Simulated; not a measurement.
# CH₂ClFO: a short trajectory

What does CH₂ClFO do in its first 30 fs at constant energy, with the temperature set to 1000 K?

Program: an electronic-structure code, Gaussian basis. Level of theory: r2SCAN/def2-SVP. These are calculated values, not measurements.

**1. The relaxed structure**

An earlier PBE0-D4 in a triple-zeta def2 set relaxation fixed the geometry.

SMILES `OC(F)Cl`, 6 atoms, charge 0, spin multiplicity 1.

Atoms are counted from 1 here; the program's logs count them from 0.

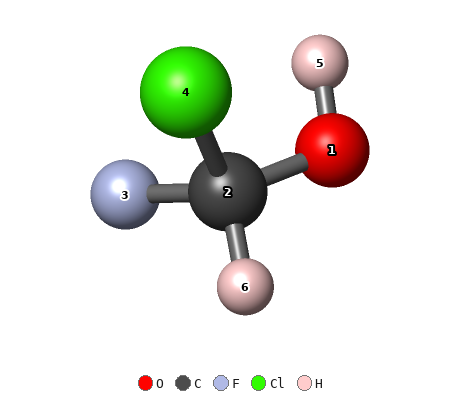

The structure; oxygen red, carbon dark grey, fluorine light blue, chlorine green, hydrogen pink; atoms are numbered from 1 in the order of the file.

Coordinates:

```xyz
6
CH2ClFO
O     0.5040    0.9771   -0.2183
C     0.0866   -0.2127    0.2538
F     0.5931   -1.2411   -0.4719
Cl   -1.6994   -0.3787    0.2095
H     0.1564    1.1070   -1.1094
H     0.4014   -0.3155    1.2903
```

**2. Dynamics**

Input file in.yaml:

```yaml
crystal:
  periodic: [false, false, false]
  atoms:
    - {symbol: O, position_ang: [0.504013, 0.977058, -0.218336]}
    - {symbol: C, position_ang: [0.086605, -0.212692, 0.253836]}
    - {symbol: F, position_ang: [0.593105, -1.241066, -0.471904]}
    - {symbol: Cl, position_ang: [-1.699426, -0.378660, 0.209471]}
    - {symbol: H, position_ang: [0.156415, 1.106978, -1.109436]}
    - {symbol: H, position_ang: [0.401389, -0.315517, 1.290269]}
basis:
  gaussian: {orbitals: def2-SVP}
hamiltonian: {xc: {name: r2SCAN}}
md: {timestep: 1 fs, n_steps: 30, ensemble: nve, temperature: 1000, initial_velocities: maxwell_boltzmann, seed: 343}
```

Started as:

```console
> dft run in.yaml --threads 2 --pin off --events-out ev --progress --plain --max-ram 4352MiB
```

Standard output, shortened:

```text
Functional definition: r2SCAN
  name "r2SCAN"
  cite "Furness, Kaplan, Ning, Perdew & Sun, J. Phys. Chem. Lett. 11, 8208 (2020) doi:10.1021/acs.jpclett.0c02405"
  cite "Furness, Kaplan, Ning, Perdew & Sun, J. Phys. Chem. Lett. 11, 9248 (2020) doi:10.1021/acs.jpclett.0c03077"
  parent r2scan
[...]
760 factors; their error is unknown
[...]
mean field -18344.11420636 eV, -674.1337629966 hartree, gradient 4.4e-5 eV, S^2 0.000000; 0 other end points of the search recorded, 0 dependent functions left out
[...]
reference -18344.11421180 eV, -674.1337631966 hartree; 21, 21 occupied and 49, 49 virtual orbitals, 760 factors
md step     0: t =     0.00 fs  T =  1000.0 K  F+E_penalty+E_count = -18344.11420636 eV  E_kin = 0.517040 eV  conserved = -18343.59716637 eV  (26 SCF iters)
[...]
md step     7: t =     7.00 fs  T =   385.8 K  F+E_penalty+E_count = -18343.79287384 eV  E_kin = 0.199486 eV  conserved = -18343.59338813 eV  (30 SCF iters)
[...]
md step    14: t =    14.00 fs  T =   510.0 K  F+E_penalty+E_count = -18343.85591716 eV  E_kin = 0.263680 eV  conserved = -18343.59223703 eV  (28 SCF iters)
[...]
md step    21: t =    21.00 fs  T =   315.1 K  F+E_penalty+E_count = -18343.75755729 eV  E_kin = 0.162909 eV  conserved = -18343.59464827 eV  (29 SCF iters)
[...]
md step    28: t =    28.00 fs  T =   515.9 K  F+E_penalty+E_count = -18343.86257500 eV  E_kin = 0.266741 eV  conserved = -18343.59583439 eV  (29 SCF iters)
[...]
md step    29: t =    29.00 fs  T =   450.0 K  F+E_penalty+E_count = -18343.82714594 eV  E_kin = 0.232656 eV  conserved = -18343.59448955 eV  (29 SCF iters)
[...]
md step    30: t =    30.00 fs  T =   368.4 K  F+E_penalty+E_count = -18343.78202132 eV  E_kin = 0.190456 eV  conserved = -18343.59156568 eV  (28 SCF iters)
Total energy: -18343.78202674 eV, -674.1215556207 hartree
Atom 0 at     0.582362     1.013746    -0.218661 Å, force    -0.031320    -0.221218    -1.454869 eV/Å
Atom 1 at     0.118723    -0.144536     0.240131 Å, force    -0.903035    -1.105525     0.058288 eV/Å
Atom 2 at     0.534737    -1.208319    -0.464045 Å, force     0.865754    -0.312309    -1.152336 eV/Å
Atom 3 at    -1.733292    -0.427575     0.214322 Å, force     0.423946     0.766871     0.242170 eV/Å
Atom 4 at     0.710344     0.816119    -1.173934 Å, force    -0.126500     0.757148     0.234368 eV/Å
Atom 5 at     0.512345    -0.316025     1.204514 Å, force    -0.228845     0.115032     2.072380 eV/Å
Dipole moment:     0.367989     0.111287    -0.126019 e Å
```

Run time: 42 s. Hardware: 2 threads of Arm Neoverse V2, shared host.

**3. Frames and traces**

Every 2 steps, with energies from the start:

```
time (fs)  T (K)  potential (meV)  conserved (meV)  C2–Cl4 (Å)
      0.0   1000              0.0             0.00       1.794
      2.0    826             92.7             2.48       1.769
      4.0    521            253.2             5.42       1.751
      6.0    398            315.2             4.03       1.742
      8.0    396            317.9             5.42       1.741
     10.0    589            214.8             2.38       1.747
     12.0    684            163.9             0.52       1.759
     14.0    510            258.3             4.93       1.776
     16.0    436            294.1             2.39       1.797
     18.0    288            372.0             3.81       1.818
     20.0    227            405.4             5.85       1.836
     22.0    390            317.1             1.73       1.851
     24.0    440            293.5             3.90       1.862
     26.0    502            260.7             3.17       1.869
     28.0    516            251.6             1.33       1.873
     30.0    368            332.2             5.60       1.874
```

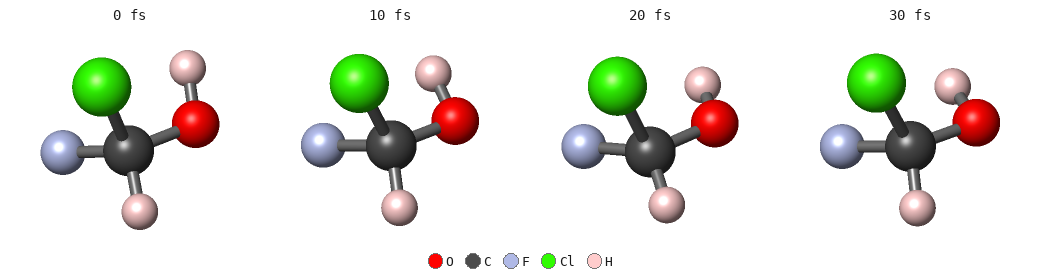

Four frames; sticks are those of the first frame.

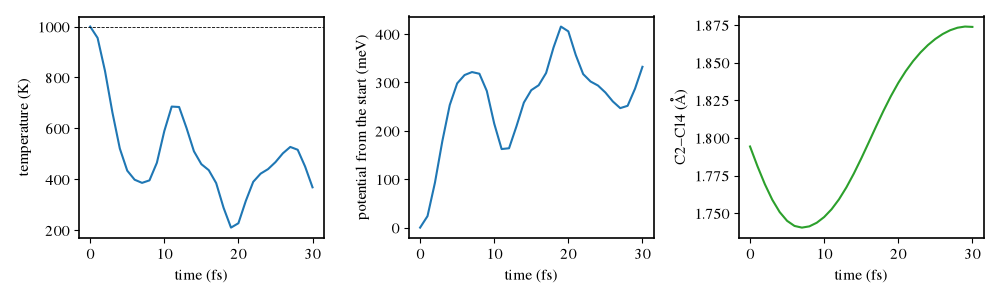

Temperature (the set value dashed), potential energy and the bond that swings most.

Positions (Å) and forces (eV/Å) at 30.0 fs:

```xyz
6

O     0.582    1.014   -0.219   -0.031   -0.221   -1.455
C     0.119   -0.145    0.240   -0.903   -1.106    0.058
F     0.535   -1.208   -0.464    0.866   -0.312   -1.152
Cl   -1.733   -0.428    0.214    0.424    0.767    0.242
H     0.710    0.816   -1.174   -0.127    0.757    0.234
H     0.512   -0.316    1.205   -0.229    0.115    2.072
```

**4. Results**

```
                              quantity                          value
                                length             30 steps of 1.0 fs
     temperature, first and last frame                    1000, 368 K
              temperature, second half  mean 400 K, from 210 to 527 K
                swing of the potential                        415 meV
largest change of the conserved energy                       6.90 meV
                       range of C2–Cl4               1.740 to 1.874 Å
```

In words: From 1000 K at the start the temperature swings between 210 and 1000 K: with 6 atoms it has no steady value yet; starting near a minimum, about half of the kinetic energy flows into the potential. The conserved energy moves by 6.90 meV, 1.7 % of the potential's swing, so the step is short enough for this stretch. C2–Cl4 swings most, by 0.13 Å; no bond breaks. A run of 30 fs gives no averages.
